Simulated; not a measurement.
## The self-interstitial O_i (6-fold void) in HfO2 (P2_1/c) at charge −1

One charge state (−1) of a self-interstitial in HfO2 (P2_1/c), run in a cell of 96 host atoms with 1 O put in.

Calculated with an electronic-structure code; plane-wave PAW DFT, r2SCAN; relaxation and single points of a defect supercell at fixed charge in a uniform background.

### Step 1. Starting point

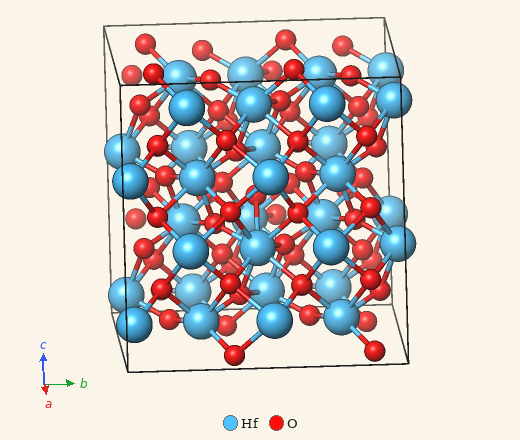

The cell as given, slightly off an axis (hafnium blue, oxygen red). Bonds to atoms that aren't drawn are left out.

The cell holds 97 atoms: 32 Hf and 65 O. Its edges and angles: a = 10.229 Å, b = 10.363 Å, c = 10.593 Å, α = 90.0°, β = 99.5°, γ = 90.0°. It derives from HfO2 (space group P2_1/c). Nearest the centre at fractional (0.460, 0.238, 0.001): O97 at 0.00 Å, O57 at 1.99 Å, Hf3 at 1.99 Å, O10 at 2.02 Å, O72 at 2.02 Å, O23 at 2.09 Å, O7 at 2.22 Å, Hf61 at 2.59 Å. The cell carries charge −1.

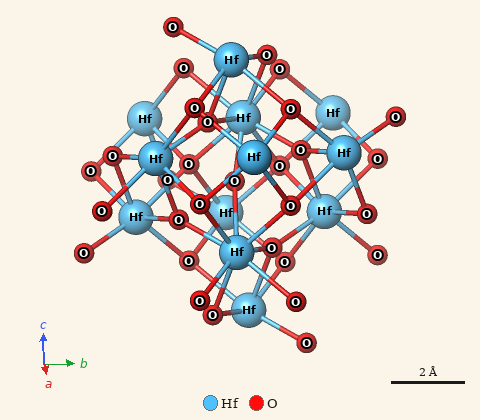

The atoms within 5 Å of the centre.

Screening for the image-charge correction: ε∞ = principal values (4.68, 5.06, 5.10), ε0 = principal values (15.30, 19.46, 21.76), computed on the host (DFPT, PBEsol, on the r2SCAN cell), and a cell off the functional's own equilibrium shifts the ionic part.

The cell's shortest repeat is 10.2 Å.

Spin is on, and the cell's moment is fixed at 1 μB.

### Step 2. Geometry, r2SCAN

Each atom starts 0.05 Å or so off its site in a random direction. Forces are taken at one point at (¼, ¼, ¼). The cell holds 1 electron more than the neutral one, with a uniform background that keeps it neutral on the whole. The electron count is odd, so at least one spin is unpaired; this run locks the moment at 1 μB.

qm1_M1.relax/input.yaml reads:

```yaml
crystal:
  lattice:
    - [5.11472524, 0.0, 0.00439096]
    - [0.0, 5.18131434, 0.0]
    - [-0.8752188, 0.0, 5.22383757]
  atoms:
    - { symbol: Hf, position: [0.27617734, 0.45817284, 0.70826142] }
    - { symbol: Hf, position: [0.72382266, 0.95817284, 0.79173858] }
    - { symbol: Hf, position: [0.72382266, 0.54182716, 0.29173858] }
    - { symbol: Hf, position: [0.27617734, 0.04182716, 0.20826142] }
    - { symbol: O, position: [0.44799697, 0.74237157, 0.97842192] }
    - { symbol: O, position: [0.55200303, 0.24237157, 0.52157808] }
    - { symbol: O, position: [0.55200303, 0.25762843, 0.02157808] }
    - { symbol: O, position: [0.44799697, 0.75762843, 0.47842192] }
    - { symbol: O, position: [0.06994267, 0.33347536, 0.34426322] }
    - { symbol: O, position: [0.93005733, 0.83347536, 0.15573678] }
    - { symbol: O, position: [0.93005733, 0.66652464, 0.65573678] }
    - { symbol: O, position: [0.06994267, 0.16652464, 0.84426322] }
  supercell: [2, 2, 2]
  defects:
    - { interstitial: { symbol: O, position: [0.460359, 0.238119, 0.001468] } }
total_charge: -1
basis:
  ecutwfc: 500
  xc_grid: 2
hamiltonian:
  xc: r2scan
  pseudopotentials: { kind: paw, paw: { folder: soft_1 } }
kpoints:
  mp_grid: { grid: [1, 1, 1], shift: [0.25, 0.25, 0.25] }
magnetization:
  spin_polarized: true
  initial_magnetization: 1
  spin_locking: { lock_magnetization: hard }
scf:
  occupations: { method: fixed }
  max_iter: 60
output:
  forces: true
  charged_corrections:
    epsilon: [[5.04, 0.0, 0.14], [0.0, 5.06, 0.0], [0.14, 0.0, 4.74]]
    static_epsilon: [[21.35, 0.0, 1.58], [0.0, 19.46, 0.0], [1.58, 0.0, 15.71]]
relax:
  f_tol: 0.02
  max_steps: 80
  random_displacement: { amplitude: 0.05, seed: 2866 }
checkpoint:
  write: "../qm1_M1.relax.run"
  compress: false
  write_wavefunctions: true
  write_every: 100000
```

Started as:

```sh
$ dft run input.yaml --threads 32 --pin off --max-ram 56524MiB --backend cuda --events-out ev --progress --plain --runs-dir out --max-vram 78GiB
```

Output:

```text
[... repeated set-up lines and file paths are left out, and long positions are rounded to six places ...]
Warning: This run holds its total moment fixed (magnetization.spin_locking.lock_magnetization: hard) and mixes its density by anderson or broyden (scf.mixing.algorithm, typed or taken by auto). Slabs  [...]
Engine: dft, aarch64-unknown-linux-gnu
[...]
Pseudopotential: Hf, paw, valence charge 26, recommended cutoff 500 eV (meta_gga), soft_1/Hf.paw
Pseudopotential: O, paw, valence charge 6, recommended cutoff 500 eV (meta_gga), soft_1/O.paw
Functional definition: r2SCAN
[...]
Crystal: 97 atoms, lattice volume = 1107.655 Å³
Basis set: ecut = 500 eV, 28081 PW (Γ), exchange–correlation on 150×160×160 points (8 copies of the dense FFT grid, shifted against one another)
Bands: 735, of which v1, the nominal top of the filled ones, is band 612 counted from 1 (611 counted from 0)
[...]
relax step   1: F+E_penalty+E_count = -540613.44879933 eV  Δ(F+E_penalty+E_count) = +0.000e0 eV  max|allowed force component| = 3.353e0 eV/Å  Δτ_max = 0.0000 Å  (15 SCF iters, dr2 threshold 1.00e-5 eV [...]
[... the SCF cycles and remarks between the steps are left out from here to the last step ...]
relax step   7: F+E_penalty+E_count = -540618.81611655 eV  Δ(F+E_penalty+E_count) = -1.658e-2 eV  max|allowed force component| = 1.542e-1 eV/Å  Δτ_max = 0.1092 Å  (8 SCF iters, dr2 threshold 5.71e-5 e [...]
relax step  10: F+E_penalty+E_count = -540618.84263434 eV  Δ(F+E_penalty+E_count) = -1.177e-2 eV  max|allowed force component| = 8.137e-2 eV/Å  Δτ_max = 0.0313 Å  (11 SCF iters, accepted)
[...]
relax step  13: F+E_penalty+E_count = -540618.84991204 eV  Δ(F+E_penalty+E_count) = -5.484e-4 eV  max|allowed force component| = 1.637e-2 eV/Å  Δτ_max = 0.0098 Å  (8 SCF iters, dr2 threshold 6.17e-7 e [...]
[...]
SCF 15 converged in 2 iterations: F = -540618.849912 eV  dr2 = 4.62e-8
[...]
```

The job ended after 34 s (1 × NVIDIA GB200 with 32 threads of Arm Neoverse V2, shared host; peak memory 4.1 GiB).

The steps of the relaxation:

```tsv
step	energy less that of the first step (eV)	largest force component (eV/Å)
1	0.0000	3.3532
2	-3.9649	1.1583
3	-4.9305	0.7253
4	-5.3021	0.2548
5	-5.3291	0.2636
6	-5.3507	0.2510
7	-5.3673	0.1542
8	-5.3821	0.1746
9	-5.3547	0.5978
10	-5.3938	0.0814
11	-5.3990	0.0539
12	-5.4006	0.0375
13	-5.4011	0.0164
14	-5.4011	0.0164
```

Relaxation step 9 was tried and not accepted.

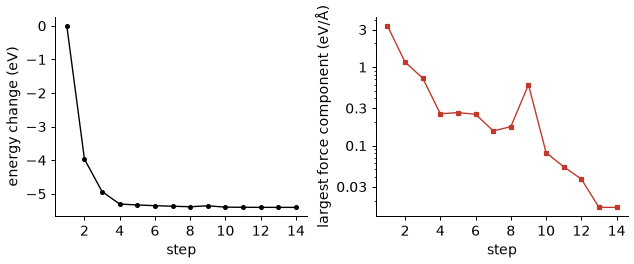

Energy and largest force along the relaxation.

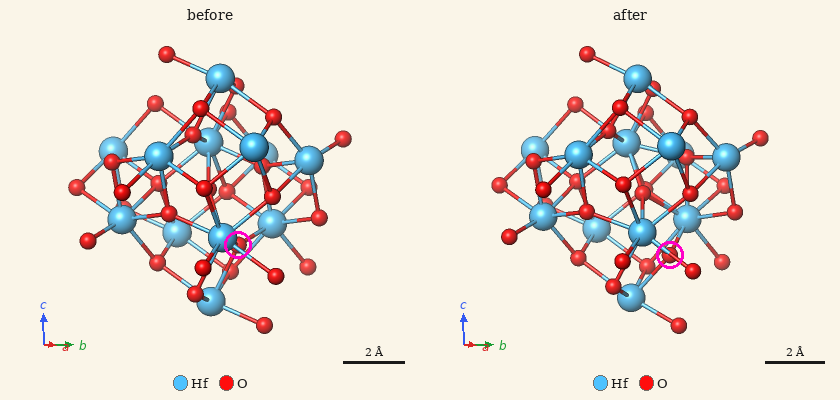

Before and after: the atoms that start within 5 Å of the centre. O23, which moves most, is ringed if it is among them.

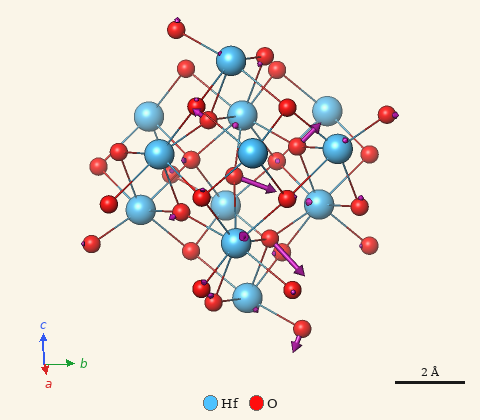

Displacements in the relaxation from the typed sites near the centre, exaggerated, the mean shift taken out; the longest in the cell stands for 0.68 Å.

The atoms that moved most (Å, from the sites as typed, ahead of the random displacement, the mean shift of all atoms taken out):

```tsv
atom	dx	dy	dz	length
O23	0.238	0.435	-0.466	0.680
O97	0.060	0.538	-0.210	0.581
O10	-0.148	0.302	0.254	0.422
O22	0.088	-0.112	-0.246	0.284
Hf61	-0.185	0.103	0.039	0.216
O57	-0.022	-0.152	0.111	0.190
Hf14	0.072	-0.085	0.039	0.118
O72	0.035	-0.099	-0.045	0.114
```

The largest force component ends at 0.0164 eV/Å, within the tolerance of 0.02 eV/Å. The energy fell by 5.40 eV, counted from the randomly displaced start.

Neighbours of O97 at the end:

```tsv
atom	distance (Å)
O10	2.071
Hf3	2.097
Hf14	2.214
Hf61	2.300
O23	2.312
O72	2.496
O57	2.573
O17	2.640
O7	2.670
```

### Step 3. Single point

The relaxed structure is kept and the sampling changed to a 2×2×2 shifted mesh. This run also reports how far each state near the gap is spread, and the spin density at the nuclei.

The sampling is now a 2×2×2 shifted mesh.

qm1_M1.point/input.yaml reads:

```yaml
crystal:
  checkpoint: "../qm1_M1.relax.run"
  host: checkpoint
total_charge: -1
basis:
  ecutwfc: 500
  xc_grid: 2
hamiltonian:
  xc: r2scan
  pseudopotentials: { kind: paw, paw: { folder: soft_1 } }
kpoints:
  mp_grid: { grid: [2, 2, 2], shift: [0.5, 0.5, 0.5] }
magnetization:
  spin_polarized: true
  initial_magnetization: 1
  spin_locking: { lock_magnetization: hard }
scf:
  occupations: { method: fermi_dirac, width: 0.01 }
  max_iter: 60
output:
  forces: true
  eigenvalues: true
  charged_corrections:
    epsilon: [[5.04, 0.0, 0.14], [0.0, 5.06, 0.0], [0.14, 0.0, 4.74]]
    static_epsilon: [[21.35, 0.0, 1.58], [0.0, 19.46, 0.0], [1.58, 0.0, 15.71]]
    defect_position: [0.460359, 0.238119, 0.001468]
  eigenstates: { localisation: true }
  populations: true
  efg: {}
checkpoint:
  read: "../qm1_M1.relax.run"
  write: "../qm1_M1.point.run"
  compress: false
  write_wavefunctions: false
  write_every: 100000
```

Output:

```text
[...]
crystal.checkpoint: the structure is that of <dir>, a `relax` run, at its step 14: its result, under r2scan at a charge of -1 e; 97 atoms read, 0 with a starting moment; crystal.structure_sha256 for t [...]
Hf: output.efg is read without spin–orbit coupling, which moves field gradients at and beside such atoms by some per cent and up to a factor of two; PAW files take it under magnetization.noncollinear  [...]
[...]
Crystal: 97 atoms, lattice volume = 1107.655 Å³
Basis set: ecut = 500 eV, 28081 PW (Γ), exchange–correlation on 150×160×160 points (8 copies of the dense FFT grid, shifted against one another)
[...]
k-points: 4 of 8 (time reversal used)
[...]
SCF iter   1: F=—  HF=-540618.832821 eV  |F-HF|=—  |Δ(HF+E_count)|=         —  Δρ=2.17e-5 (↑1.88e-5 ↓2.17e-5)  dr2=1.14e-5  dr2_τ=2.21e-7  dr2_m=3.26e-7  M=1.000 μB ∫|m|=1.194 μB  β_m=1.20  ethr=2.59e [...]
[...]
SCF 1 converged in 5 iterations: F = -540618.839832 eV  dr2 = 4.16e-8
[...]
SCF converged after 5 iterations
[...]
--- Löwdin populations: 97 sites ---
[...]
spilling = 0.002723 (of n_electrons = 1223.000000)
[...]
```

Elapsed: 16 s, on 1 × NVIDIA GB200 with 32 threads; peak memory 5.5 GiB.

Under r2SCAN at a 2×2×2 shifted mesh the largest force component on this structure is 0.01 eV/Å.

From eigenstates.tsv, first k-point; energies on the run's zero. The participation number counts the atoms that a state is spread over, of 97; bands count from 0.

```tsv
spin	band	energy (eV)	occupation	participation	largest share on	share
down	605	12.291	1.00	46.8	O97	0.06
down	606	12.334	1.00	37.3	O58	0.05
down	607	12.375	1.00	33.4	O72	0.08
down	608	12.510	1.00	22.3	O60	0.07
down	609	12.582	1.00	21.7	O24	0.07
down	610	13.039	1.00	5.2	O23	0.35
down	611	14.788	0.00	2.9	O97	0.49
down	612	17.464	0.00	57.3	Hf74	0.03
down	613	17.552	0.00	58.1	Hf85	0.04
down	614	17.691	0.00	63.0	Hf4	0.03
down	615	17.767	0.00	40.9	Hf15	0.07
up	606	12.324	1.00	35.2	O58	0.05
up	607	12.341	1.00	44.3	O96	0.06
up	608	12.434	1.00	22.8	O60	0.09
up	609	12.580	1.00	20.4	O24	0.07
up	610	12.757	1.00	7.5	O97	0.23
up	611	12.943	1.00	5.3	O23	0.35
up	612	17.462	0.00	57.6	Hf74	0.03
up	613	17.549	0.00	57.8	Hf85	0.04
up	614	17.688	0.00	63.5	Hf4	0.03
up	615	17.761	0.00	40.4	Hf15	0.08
up	616	17.803	0.00	54.9	Hf76	0.04
```

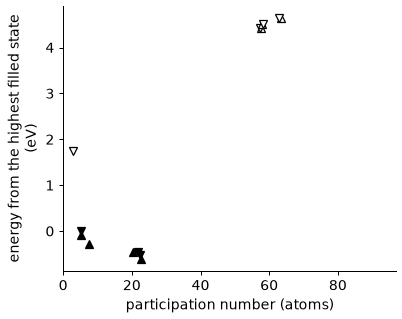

States next to the filling edge at the first k-point: energy against spread. Filled marks are occupied, open marks empty; triangles up and down are the spins.

Under r2SCAN at the first k-point of a 2×2×2 shifted mesh, the highest filled state is spin down, spread over 5 of 97 atoms, and the lowest empty one, 1.75 eV above it, is spin down, spread over 3 of 97 atoms.

The largest moments in the atoms' spheres: O97 0.53, O10 0.35, O72 0.05, O81 0.02, O23 0.01, Hf3 -0.01 μB.

Isotropic hyperfine couplings from the contact spin densities (Fermi contact term with core polarisation, no dipolar part), the largest:

```tsv
atom	isotope	distance from the centre (Å)	contact spin density (e/Å³)	A (MHz)
O97	17O	0.58	0.766	-68.8
O10	17O	2.40	0.627	-56.4
Hf3	177Hf	1.90	-0.900	-24.2
Hf14	177Hf	2.74	-0.697	-18.7
O72	17O	2.14	0.118	-10.6
Hf76	177Hf	3.60	-0.393	-10.6
Hf61	177Hf	2.42	-0.366	-9.8
O81	17O	4.89	0.0687	-6.2
O7	17O	2.29	0.0341	-3.1
O17	17O	2.80	-0.0176	1.6
```

From the caveats of place-levels on the r2SCAN run of this state at a 2×2×2 shifted mesh, each cut to its opening words:

- charge −1 (1 μB): flagged: stability check not made

### Step 4. Results

```
charge                                                                 : −1
total moment                                                           : 1.00 μB, locked in the input
energy gained in the first finished relaxation of this state as set up : 5.40 eV, from the start as set up
largest displacement from the places given at the start                : 0.68 Å
neighbours of O97                                                      : O 2.07, Hf 2.10, Hf 2.21, Hf 2.30, O 2.31, O 2.50 Å
highest filled state at the first k-point                              : spin down, spread over 5 of 97 atoms
lowest empty state at the first k-point                                : 1.75 eV above it, spin down, spread over 3 of 97 atoms
largest moment in an atom's sphere                                     : 0.53 μB on O97
largest contact hyperfine coupling                                     : -69 MHz (17O, O97)
```

**Reading.** At charge −1 the cell relaxes by 5.40 eV from its start (a figure that depends in part on that start) in its first finished relaxation; after the last one (r2SCAN) atoms stand up to 0.68 Å from the places given at the start; at the first k-point the highest filled state is spread over 5 of 97 atoms and the lowest empty one lies 1.75 eV above it. place-levels (r2SCAN) holds charge −1 at 1 μB, and puts (0/−1) at 1.93 eV (no change of the lowest state) and (−1/−2) at 1.30 eV (no change of the lowest state) above the valence top, with a gap of 4.60 eV. The energy fell by 5.401 eV from the randomly displaced start; against the sites as typed, O23 ends farthest off, by 0.68 Å, once the mean shift is taken out. Against a neutral run at the same places, place-levels reads the difference in charge as narrow (1.33 Å where it is widest against the cell, wide from 1.79 Å); the carrier so read can be that of either run. What this leaves open: r2SCAN makes the gap too small and tends to spread out bound carriers; spin–orbit coupling, which can matter with heavy atoms, is left out.

[Logs are printed without paths, hosts, clocks, repeated set-up lines and the standing remarks that a program may print on its own settings, such as how far it seeks lower states.]

[Hosts, paths, dates, database ids (printed as entryN), source tags and the programs' standing remarks are cut or masked in the printed files.]

[A defect's name tells the site on which it was built; relaxed atoms can leave that site.]

[For some hosts the program warned that the k-mesh of the response run may be too coarse for force constants and the static dielectric constant; such warnings are not shown here.]
